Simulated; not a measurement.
# SF6: geometry and frequencies at several levels

The task, for SF6: geometry and frequencies at several levels.

Program: an electronic-structure code. Level of theory: the levels named in each step. These are calculated values, not measurements.

**Experimental background.**

The fluorine K-edge absorption of SF₆ gas was measured by photoion yield, with the photon energy calibrated against the Kγ line of helium-like oxygen. The first resonance, a₁g, lies at 688.448 ± 0.06 eV [1]. Earlier measurements tabulated with it fall within about 0.6 eV on either side [1]. Further peaks follow at 692.082, 694.217 and 696.296 eV, each ± 0.06 eV [1], and a t₂g resonance at 699.446 eV [3]. The middle three are blends, so each maximum is better compared with a simulated band than with a single transition. The accompanying TDDFT spectrum was shifted to match the first resonance [3], and therefore does not test its absolute energy.

For F 1s ionisation, an earlier XPS value of 694.6 eV is quoted beside an edge energy about 2.4 eV higher from the calibrated work [1]. The XPS value is the closer to the usual figure of about 695 eV. If it holds, the 696.296 eV peak lies above the threshold.

Hard X-ray photoelectron spectra of the gas show states with two 1s holes and one electron promoted to an empty valence orbital. Relative to the neutral ground state, the fluorine peaks lie near 1478.5 and 1485.0 eV, and the sulphur peak near 5168.5 eV with a shoulder near 5171.0 eV, all ± 0.7 eV [4]. Relativity raises the sulphur energies appreciably, so a calculation must include it.

Potassium-ion energy loss in K + SF₆ collisions gives vertical electron affinities of −2.77 ± 0.14 and −6.33 ± 0.10 eV from fitted peaks [2]. The second is related to a dissociative attachment resonance near 5.4 eV that yields F⁻, a mismatch of 0.9 eV being considered acceptable [2].

A weak feature at lower energy loss gives 0.95 ± 0.11 eV, attributed to intact SF₆⁻ and found to agree with earlier adiabatic affinities [2]. Its reading as a vertical affinity is doubtful, because the S–F bonds lengthen markedly on attachment. An earlier adiabatic value of 0.32 ± 0.15 eV at 0 K, also quoted there [2], is far below the usual value of about 1.0 eV.

Sources

[1] "A new benchmark of soft X-ray transition energies of Ne, CO2, and SF6: paving a pathway towards ppm accuracy" (2022, doi:10.1140/epjd/s10053-022-00355-0)
[2] "SF6 Negative Ion Formation in Charge Transfer Experiments" (2024, doi:10.3390/molecules29174118)
[3] "A new benchmark of soft X-ray transition energies of Ne, CO$_2$, and SF$_6$: paving a pathway towards ppm accuracy" (2022, arXiv:2203.03725)
[4] "Cationic double K-hole pre-edge states of CS2 and SF6" (2017, doi:10.1038/s41598-017-13607-6)

The runs below aren't set against these values.

## (1) Starting point

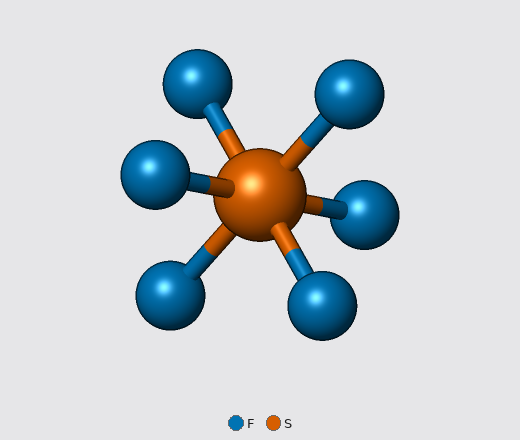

The starting structure, seen from a chosen angle (fluorine blue, sulfur orange).

Coordinates:

```xyz
7

F    -0.4317    1.2067   -0.9417
S     0.0001    0.0000    0.0000
F     1.4696    0.6003    0.0960
F     0.4285   -0.8440   -1.2781
F    -0.4282    0.8444    1.2779
F    -1.4697   -0.6003   -0.0956
F     0.4317   -1.2067    0.9417
```

## (2) A rough first relaxation, PBE-D4/def2-SVP

This run stands in another session on the same molecule. It ended at:

```xyz
7

F    -0.4365    1.2205   -0.9524
S     0.0001    0.0001    0.0000
F     1.4863    0.6073    0.0970
F     0.4331   -0.8537   -1.2925
F    -0.4330    0.8539    1.2925
F    -1.4862   -0.6072   -0.0969
F     0.4365   -1.2204    0.9524
```

## (3) Relaxation, HF/STO-3G

input.yaml reads:

```yaml
crystal:
  periodic: [false, false, false]
  atoms:
    - { symbol: F, position_ang: [-0.43645401, 1.22045014, -0.95243044] }
    - { symbol: S, position_ang: [5.59e-05, 5.328e-05, 1.702e-05] }
    - { symbol: F, position_ang: [1.48630543, 0.60725682, 0.0969959] }
    - { symbol: F, position_ang: [0.43314117, -0.85368091, -1.29250201] }
    - { symbol: F, position_ang: [-0.43302032, 0.85389387, 1.29248694] }
    - { symbol: F, position_ang: [-1.48619973, -0.60717757, -0.09685761] }
    - { symbol: F, position_ang: [0.43650156, -1.22037563, 0.9524402] }
basis:
  gaussian: { orbitals: STO-3G }
hamiltonian:
  xc: hf
relax:
  f_tol: 0.002
  max_steps: 150
```

On the command line:

```
> dft run input.yaml --threads 4 --pin off --max-ram 10240MiB --backend cpu --events-out ev --progress --plain --runs-dir out
```

The log of the run, cut to the lines that bear on the results:

```text
Warning: RAYON_NUM_THREADS=4 ignored (pool sized by the plan → 4); use --threads N
[...]
Functional definition: HF
[...]
598 factors; integrals over basis functions are off by at most 4.1e-6 eV
[...]
mean field -26692.43618254 eV, -980.9289369251 hartree, gradient 2.4e-5 eV, S^2 0.000000; 0 other end points of the search recorded, 0 dependent functions left out
[...]
reference -26692.43618254 eV, -980.9289369251 hartree; 35, 35 occupied and 4, 4 virtual orbitals, 598 factors
relax step   1: F+E_penalty+E_count = -26692.43618254 eV  Δ(F+E_penalty+E_count) = +0.000e0 eV  max|allowed force component| = 1.781e0 eV/Å  Δτ_max = 0.0000 Å  (23 SCF iters, accepted)
[...]
relax step   3: F+E_penalty+E_count = -26692.68004410 eV  Δ(F+E_penalty+E_count) = -6.631e-2 eV  max|allowed force component| = 1.357e-2 eV/Å  Δτ_max = 0.0236 Å  (21 SCF iters, accepted)
[...]
relax step   4: F+E_penalty+E_count = -26692.68006059 eV  Δ(F+E_penalty+E_count) = -1.649e-5 eV  max|allowed force component| = 1.674e-4 eV/Å  Δτ_max = 0.0004 Å  (22 SCF iters, accepted)
598 factors; integrals over basis functions are off by at most 4.2e-6 eV
[...]
mean field -26692.68006059 eV, -980.9378992782 hartree, gradient 9.0e-6 eV, S^2 0.000000; 1 other end points of the search recorded, 0 dependent functions left out
[...]
reference -26692.68006059 eV, -980.9378992782 hartree; 35, 35 occupied and 4, 4 virtual orbitals, 598 factors
Total energy: -26692.68006059 eV, -980.9378992782 hartree
Atom 0 at    -0.448333     1.253711    -0.978359 Å, force     0.000070    -0.000106     0.000119 eV/Å
Atom 1 at     0.000047     0.000058     0.000022 Å, force    -0.000008     0.000016     0.000002 eV/Å
Atom 2 at     1.526792     0.623800     0.099591 Å, force    -0.000163    -0.000045    -0.000062 eV/Å
Atom 3 at     0.444944    -0.876972    -1.327684 Å, force    -0.000058     0.000040     0.000167 eV/Å
Atom 4 at    -0.444841     0.877115     1.327715 Å, force     0.000030    -0.000141    -0.000106 eV/Å
Atom 5 at    -1.526698    -0.623689    -0.099531 Å, force     0.000150     0.000085    -0.000038 eV/Å
Atom 6 at     0.448420    -1.253603     0.978396 Å, force    -0.000021     0.000152    -0.000083 eV/Å
Dipole moment:    -0.000002    -0.000006     0.000002 e Å
```

Run time: 1.4 s. Hardware: 4 threads of Arm Neoverse V1, shared host; peak memory 0.095 GiB.

Relaxation path:

| step | E - E(step 1) (eV) | largest force component (eV/Å) |
| --- | --- | --- |
| 1 | 0.0000 | 1.7808 |
| 2 | -0.1775 | 0.8962 |
| 3 | -0.2439 | 0.0136 |
| 4 | -0.2439 | 0.0002 |

Step 1 is the start.

Before: Bond lengths: F1–S2 1.608 Å, S2–F3 1.608 Å, S2–F4 1.608 Å, S2–F5 1.608 Å, S2–F6 1.608 Å, S2–F7 1.608 Å. Angles (14 of 15 angles, heavy atoms first): F1–S2–F3 90.0°, F1–S2–F4 90.0°, F1–S2–F5 90.0°, F1–S2–F6 90.0°, F1–S2–F7 180.0°, F3–S2–F4 90.0°, F3–S2–F5 90.0°, F3–S2–F6 180.0°, F3–S2–F7 90.0°, F4–S2–F5 180.0°, F4–S2–F6 90.0°, F4–S2–F7 90.0°, F5–S2–F6 90.0°, F5–S2–F7 90.0°.

After: Bond lengths: F1–S2 1.652 Å, S2–F3 1.652 Å, S2–F4 1.652 Å, S2–F5 1.652 Å, S2–F6 1.652 Å, S2–F7 1.652 Å. Angles (14 of 15 angles, heavy atoms first): F1–S2–F3 90.0°, F1–S2–F4 90.0°, F1–S2–F5 90.0°, F1–S2–F6 90.0°, F1–S2–F7 180.0°, F3–S2–F4 90.0°, F3–S2–F5 90.0°, F3–S2–F6 180.0°, F3–S2–F7 90.0°, F4–S2–F5 180.0°, F4–S2–F6 90.0°, F4–S2–F7 90.0°, F5–S2–F6 90.0°, F5–S2–F7 90.0°.

## (4) Frequencies, HF/STO-3G

input.yaml reads:

```yaml
crystal:
  periodic: [false, false, false]
  atoms:
    - { symbol: F, position_ang: [-0.44833314, 1.2537113, -0.97835852] }
    - { symbol: S, position_ang: [4.654e-05, 5.832e-05, 2.2e-05] }
    - { symbol: F, position_ang: [1.52679191, 0.62379956, 0.09959108] }
    - { symbol: F, position_ang: [0.44494356, -0.87697204, -1.32768449] }
    - { symbol: F, position_ang: [-0.44484112, 0.87711455, 1.32771453] }
    - { symbol: F, position_ang: [-1.52669818, -0.62368901, -0.09953064] }
    - { symbol: F, position_ang: [0.44842043, -1.25360269, 0.97839604] }
basis:
  gaussian: { orbitals: STO-3G }
hamiltonian:
  xc: hf
phonons: {}
```

On the command line:

```
> dft run input.yaml --threads 4 --pin off --max-ram 10240MiB --backend cpu --events-out ev --progress --plain --runs-dir out
```

The log of the run, cut to the lines that bear on the results:

```text
Warning: RAYON_NUM_THREADS=4 ignored (pool sized by the plan → 4); use --threads N
[...]
[... 1 set-up line as earlier in the session ...]
[...]
587 factors; integrals over basis functions are off by at most 2.7e-6 eV
[...]
mean field -26692.68001600 eV, -980.9378976398 hartree, gradient 2.4e-5 eV, S^2 0.000000; 0 other end points of the search recorded, 0 dependent functions left out
[...]
reference -26692.68001600 eV, -980.9378976398 hartree; 35, 35 occupied and 4, 4 virtual orbitals, 587 factors
[...]
587 factors; integrals over basis functions are off by at most 2.7e-6 eV
mean field -26692.67998867 eV, -980.9378966352 hartree, gradient 3.0e-6 eV, S^2 0.000000; 0 other end points of the search recorded, 0 dependent functions left out
[...]
reference -26692.67998867 eV, -980.9378966352 hartree; 35, 35 occupied and 4, 4 virtual orbitals, 587 factors
[...]
587 factors; integrals over basis functions are off by at most 2.7e-6 eV
[...]
reference -26692.67999606 eV, -980.9378969068 hartree; 35, 35 occupied and 4, 4 virtual orbitals, 587 factors
Total energy: -26692.68001600 eV, -980.9378976398 hartree
Atom 0 at    -0.448333     1.253711    -0.978359 Å, force     0.000054    -0.000042     0.000078 eV/Å
Atom 1 at     0.000047     0.000058     0.000022 Å, force     0.000027     0.000047    -0.000022 eV/Å
Atom 2 at     1.526792     0.623800     0.099591 Å, force    -0.000089    -0.000020    -0.000049 eV/Å
Atom 3 at     0.444944    -0.876972    -1.327684 Å, force    -0.000074    -0.000014     0.000132 eV/Å
Atom 4 at    -0.444841     0.877115     1.327715 Å, force    -0.000014    -0.000139    -0.000061 eV/Å
Atom 5 at    -1.526698    -0.623689    -0.099531 Å, force     0.000128     0.000048    -0.000017 eV/Å
Atom 6 at     0.448420    -1.253603     0.978396 Å, force    -0.000032     0.000119    -0.000062 eV/Å
Dipole moment:    -0.000003    -0.000005     0.000002 e Å
Vibrations: 279.90 279.90 279.90 401.33 401.33 401.33 484.23 484.23 484.23 749.55 759.79 759.80 1158.03 1158.03 1158.03 cm⁻¹, zero-point energy 0.572784 eV
```

Run time: 5 s. Hardware: 4 threads of Arm Neoverse V1, shared host; peak memory 0.093 GiB.

Harmonic frequencies (cm⁻¹; negative: imaginary): 280, 280, 280, 401, 401, 401, 484, 484, 484, 750, 760, 760, 1158, 1158, 1158.

## (5) Relaxation, HF/6-31G*

input.yaml reads:

```yaml
crystal:
  periodic: [false, false, false]
  atoms:
    - { symbol: F, position_ang: [-0.43645401, 1.22045014, -0.95243044] }
    - { symbol: S, position_ang: [5.59e-05, 5.328e-05, 1.702e-05] }
    - { symbol: F, position_ang: [1.48630543, 0.60725682, 0.0969959] }
    - { symbol: F, position_ang: [0.43314117, -0.85368091, -1.29250201] }
    - { symbol: F, position_ang: [-0.43302032, 0.85389387, 1.29248694] }
    - { symbol: F, position_ang: [-1.48619973, -0.60717757, -0.09685761] }
    - { symbol: F, position_ang: [0.43650156, -1.22037563, 0.9524402] }
basis:
  gaussian: { orbitals: "6-31G*" }
hamiltonian:
  xc: hf
relax:
  f_tol: 0.002
  max_steps: 150
```

On the command line:

```
> dft run input.yaml --threads 4 --pin off --max-ram 10240MiB --backend cpu --events-out ev --progress --plain --runs-dir out
```

The log of the run, cut to the lines that bear on the results:

```text
Warning: RAYON_NUM_THREADS=4 ignored (pool sized by the plan → 4); use --threads N
[...]
[... 1 set-up line as earlier in the session ...]
[...]
1005 factors; integrals over basis functions are off by at most 1.9e-4 eV
[...]
mean field -27047.45302288 eV, -993.9755651688 hartree, gradient 2.3e-5 eV, S^2 0.000000; 0 other end points of the search recorded, 0 dependent functions left out
[...]
reference -27047.45302288 eV, -993.9755651688 hartree; 35, 35 occupied and 74, 74 virtual orbitals, 1005 factors
relax step   1: F+E_penalty+E_count = -27047.45302288 eV  Δ(F+E_penalty+E_count) = +0.000e0 eV  max|allowed force component| = 2.139e0 eV/Å  Δτ_max = 0.0000 Å  (31 SCF iters, accepted)
[...]
relax step   4: F+E_penalty+E_count = -27047.85161295 eV  Δ(F+E_penalty+E_count) = -1.944e-3 eV  max|allowed force component| = 3.954e-3 eV/Å  Δτ_max = 0.0037 Å  (31 SCF iters, accepted)
[...]
mean field -27047.85161404 eV, -993.9902131235 hartree, gradient 4.5e-5 eV, S^2 0.000000; 1 other end points of the search recorded, 0 dependent functions left out
[...]
reference -27047.85161404 eV, -993.9902131235 hartree; 35, 35 occupied and 74, 74 virtual orbitals, 1005 factors
Total energy: -27047.85161404 eV, -993.9902131235 hartree
Atom 0 at    -0.421674     1.179182    -0.920191 Å, force    -0.000084     0.000335    -0.000225 eV/Å
Atom 1 at     0.000047     0.000060     0.000021 Å, force    -0.000028     0.000019     0.000013 eV/Å
Atom 2 at     1.436024     0.586720     0.093667 Å, force     0.000377     0.000179    -0.000028 eV/Å
Atom 3 at     0.418491    -0.824836    -1.248746 Å, force     0.000100    -0.000273    -0.000303 eV/Å
Atom 4 at    -0.418394     0.824966     1.248783 Å, force    -0.000122     0.000164     0.000359 eV/Å
Atom 5 at    -1.435929    -0.586604    -0.093615 Å, force    -0.000384    -0.000133    -0.000078 eV/Å
Atom 6 at     0.421763    -1.179067     0.920230 Å, force     0.000140    -0.000291     0.000263 eV/Å
Dipole moment:     0.000001    -0.000001    -0.000001 e Å
```

Run time: 4.8 s. Hardware: 4 threads of Arm Neoverse V1, shared host; peak memory 0.23 GiB.

Step by step:

| step | energy from step 1 (eV) | largest force component (eV/Å) |
| --- | --- | --- |
| 1 | 0.0000 | 2.1388 |
| 2 | -0.2738 | 1.2556 |
| 3 | -0.3966 | 0.1675 |
| 4 | -0.3986 | 0.0040 |
| 5 | -0.3986 | 0.0004 |

Step 1 is the start.

Before: Bond lengths: F1–S2 1.608 Å, S2–F3 1.608 Å, S2–F4 1.608 Å, S2–F5 1.608 Å, S2–F6 1.608 Å, S2–F7 1.608 Å. Angles (14 of 15 angles, heavy atoms first): F1–S2–F3 90.0°, F1–S2–F4 90.0°, F1–S2–F5 90.0°, F1–S2–F6 90.0°, F1–S2–F7 180.0°, F3–S2–F4 90.0°, F3–S2–F5 90.0°, F3–S2–F6 180.0°, F3–S2–F7 90.0°, F4–S2–F5 180.0°, F4–S2–F6 90.0°, F4–S2–F7 90.0°, F5–S2–F6 90.0°, F5–S2–F7 90.0°.

After: Bond lengths: F1–S2 1.554 Å, S2–F3 1.554 Å, S2–F4 1.554 Å, S2–F5 1.554 Å, S2–F6 1.554 Å, S2–F7 1.554 Å. Angles (14 of 15 angles, heavy atoms first): F1–S2–F3 90.0°, F1–S2–F4 90.0°, F1–S2–F5 90.0°, F1–S2–F6 90.0°, F1–S2–F7 180.0°, F3–S2–F4 90.0°, F3–S2–F5 90.0°, F3–S2–F6 180.0°, F3–S2–F7 90.0°, F4–S2–F5 180.0°, F4–S2–F6 90.0°, F4–S2–F7 90.0°, F5–S2–F6 90.0°, F5–S2–F7 90.0°.

## (6) Frequencies, HF/6-31G*

input.yaml reads:

```yaml
crystal:
  periodic: [false, false, false]
  atoms:
    - { symbol: F, position_ang: [-0.42167411, 1.17918182, -0.92019096] }
    - { symbol: S, position_ang: [4.745e-05, 5.978e-05, 2.128e-05] }
    - { symbol: F, position_ang: [1.43602416, 0.58671981, 0.09366746] }
    - { symbol: F, position_ang: [0.41849148, -0.82483608, -1.24874606] }
    - { symbol: F, position_ang: [-0.41839374, 0.82496598, 1.24878327] }
    - { symbol: F, position_ang: [-1.43592859, -0.58660422, -0.09361455] }
    - { symbol: F, position_ang: [0.42176336, -1.17906709, 0.92022956] }
basis:
  gaussian: { orbitals: "6-31G*" }
hamiltonian:
  xc: hf
phonons: {}
```

On the command line:

```
> dft run input.yaml --threads 4 --pin off --max-ram 10240MiB --backend cpu --events-out ev --progress --plain --runs-dir out
```

The log of the run, cut to the lines that bear on the results:

```text
Warning: RAYON_NUM_THREADS=4 ignored (pool sized by the plan → 4); use --threads N
[...]
[... 1 set-up line as earlier in the session ...]
[...]
997 factors; integrals over basis functions are off by at most 1.6e-4 eV
[...]
mean field -27047.85154345 eV, -993.9902105297 hartree, gradient 1.3e-5 eV, S^2 0.000000; 0 other end points of the search recorded, 0 dependent functions left out
[...]
reference -27047.85154345 eV, -993.9902105297 hartree; 35, 35 occupied and 74, 74 virtual orbitals, 997 factors
[...]
997 factors; integrals over basis functions are off by at most 1.6e-4 eV
[...]
mean field -27047.85150114 eV, -993.9902089745 hartree, gradient 1.3e-6 eV, S^2 0.000000; 0 other end points of the search recorded, 0 dependent functions left out
[...]
reference -27047.85150114 eV, -993.9902089745 hartree; 35, 35 occupied and 74, 74 virtual orbitals, 997 factors
[...]
997 factors; integrals over basis functions are off by at most 1.6e-4 eV
[...]
reference -27047.85147398 eV, -993.9902079766 hartree; 35, 35 occupied and 74, 74 virtual orbitals, 997 factors
Total energy: -27047.85154345 eV, -993.9902105297 hartree
Atom 0 at    -0.421674     1.179182    -0.920191 Å, force    -0.000069     0.000306    -0.000195 eV/Å
Atom 1 at     0.000047     0.000060     0.000021 Å, force    -0.000001    -0.000002     0.000001 eV/Å
Atom 2 at     1.436024     0.586720     0.093667 Å, force     0.000334     0.000156    -0.000021 eV/Å
Atom 3 at     0.418491    -0.824836    -1.248746 Å, force     0.000071    -0.000236    -0.000268 eV/Å
Atom 4 at    -0.418394     0.824966     1.248783 Å, force    -0.000122     0.000146     0.000310 eV/Å
Atom 5 at    -1.435929    -0.586604    -0.093615 Å, force    -0.000342    -0.000121    -0.000065 eV/Å
Atom 6 at     0.421763    -1.179067     0.920230 Å, force     0.000129    -0.000250     0.000239 eV/Å
Dipole moment:     0.000000     0.000000    -0.000000 e Å
Vibrations: 369.68 369.68 369.68 548.19 548.19 548.19 644.59 644.59 644.59 737.24 737.24 845.48 1099.26 1099.26 1099.27 cm⁻¹, zero-point energy 0.638837 eV
```

Run time: 31 s. Hardware: 4 threads of Arm Neoverse V1, shared host; peak memory 0.22 GiB.

Harmonic frequencies (cm⁻¹; negative: imaginary): 370, 370, 370, 548, 548, 548, 645, 645, 645, 737, 737, 845, 1099, 1099, 1099.

## (7) Relaxation, LDA/def2-SVP

input.yaml reads:

```yaml
crystal:
  periodic: [false, false, false]
  atoms:
    - { symbol: F, position_ang: [-0.43645401, 1.22045014, -0.95243044] }
    - { symbol: S, position_ang: [5.59e-05, 5.328e-05, 1.702e-05] }
    - { symbol: F, position_ang: [1.48630543, 0.60725682, 0.0969959] }
    - { symbol: F, position_ang: [0.43314117, -0.85368091, -1.29250201] }
    - { symbol: F, position_ang: [-0.43302032, 0.85389387, 1.29248694] }
    - { symbol: F, position_ang: [-1.48619973, -0.60717757, -0.09685761] }
    - { symbol: F, position_ang: [0.43650156, -1.22037563, 0.9524402] }
basis:
  gaussian: { orbitals: def2-SVP }
hamiltonian:
  xc: lda
relax:
  f_tol: 0.002
  max_steps: 150
```

On the command line:

```
> dft run input.yaml --threads 4 --pin off --max-ram 10240MiB --backend cpu --events-out ev --progress --plain --runs-dir out
```

The log of the run, cut to the lines that bear on the results:

```text
Warning: RAYON_NUM_THREADS=4 ignored (pool sized by the plan → 4); use --threads N
[...]
Functional definition: SPW92
[...]
1093 factors; their error is unknown
[...]
mean field -26977.94813384 eV, -991.4213076085 hartree, gradient 6.3e-6 eV, S^2 0.000000; 0 other end points of the search recorded, 0 dependent functions left out
[...]
reference -26977.94814148 eV, -991.4213078893 hartree; 35, 35 occupied and 67, 67 virtual orbitals, 1093 factors
relax step   1: F+E_penalty+E_count = -26977.94813384 eV  Δ(F+E_penalty+E_count) = +0.000e0 eV  max|allowed force component| = 8.857e-1 eV/Å  Δτ_max = 0.0000 Å  (24 SCF iters, accepted)
[...]
relax step   3: F+E_penalty+E_count = -26978.02242873 eV  Δ(F+E_penalty+E_count) = -2.671e-2 eV  max|allowed force component| = 3.857e-2 eV/Å  Δτ_max = 0.0159 Å  (22 SCF iters, accepted)
[...]
mean field -26978.02255433 eV, -991.4240425110 hartree, gradient 8.3e-5 eV, S^2 0.000000; 1 other end points of the search recorded, 0 dependent functions left out
[...]
reference -26978.02256220 eV, -991.4240428005 hartree; 35, 35 occupied and 67, 67 virtual orbitals, 1093 factors
Total energy: -26978.02256220 eV, -991.4240428005 hartree
Atom 0 at    -0.429622     1.201396    -0.937530 Å, force     0.000260    -0.000554     0.000481 eV/Å
Atom 1 at     0.000048     0.000060     0.000021 Å, force    -0.000043     0.000029     0.000020 eV/Å
Atom 2 at     1.463081     0.597770     0.095436 Å, force    -0.000726    -0.000252    -0.000119 eV/Å
Atom 3 at     0.426377    -0.840373    -1.272277 Å, force    -0.000237     0.000332     0.000663 eV/Å
Atom 4 at    -0.426277     0.840513     1.272308 Å, force     0.000205    -0.000487    -0.000576 eV/Å
Atom 5 at    -1.462983    -0.597659    -0.095374 Å, force     0.000715     0.000310    -0.000038 eV/Å
Atom 6 at     0.429707    -1.201285     0.937566 Å, force    -0.000174     0.000621    -0.000431 eV/Å
Dipole moment:     0.000002    -0.000001    -0.000001 e Å
```

It took 3.2 s on 4 threads of Arm Neoverse V1, shared host; peak memory 0.14 GiB.

Step by step:

```csv
step,E - E(step 1) (eV),largest force component (eV/Å)
1,0.0000,0.8857
2,-0.0476,0.5443
3,-0.0743,0.0386
4,-0.0744,0.0007
```

Step 1 is the start.

Before: Bond lengths: F1–S2 1.608 Å, S2–F3 1.608 Å, S2–F4 1.608 Å, S2–F5 1.608 Å, S2–F6 1.608 Å, S2–F7 1.608 Å. Angles (14 of 15 angles, heavy atoms first): F1–S2–F3 90.0°, F1–S2–F4 90.0°, F1–S2–F5 90.0°, F1–S2–F6 90.0°, F1–S2–F7 180.0°, F3–S2–F4 90.0°, F3–S2–F5 90.0°, F3–S2–F6 180.0°, F3–S2–F7 90.0°, F4–S2–F5 180.0°, F4–S2–F6 90.0°, F4–S2–F7 90.0°, F5–S2–F6 90.0°, F5–S2–F7 90.0°.

After: Bond lengths: F1–S2 1.583 Å, S2–F3 1.583 Å, S2–F4 1.583 Å, S2–F5 1.583 Å, S2–F6 1.583 Å, S2–F7 1.583 Å. Angles (14 of 15 angles, heavy atoms first): F1–S2–F3 90.0°, F1–S2–F4 90.0°, F1–S2–F5 90.0°, F1–S2–F6 90.0°, F1–S2–F7 180.0°, F3–S2–F4 90.0°, F3–S2–F5 90.0°, F3–S2–F6 180.0°, F3–S2–F7 90.0°, F4–S2–F5 180.0°, F4–S2–F6 90.0°, F4–S2–F7 90.0°, F5–S2–F6 90.0°, F5–S2–F7 90.0°.

[end of part 1 of 2]
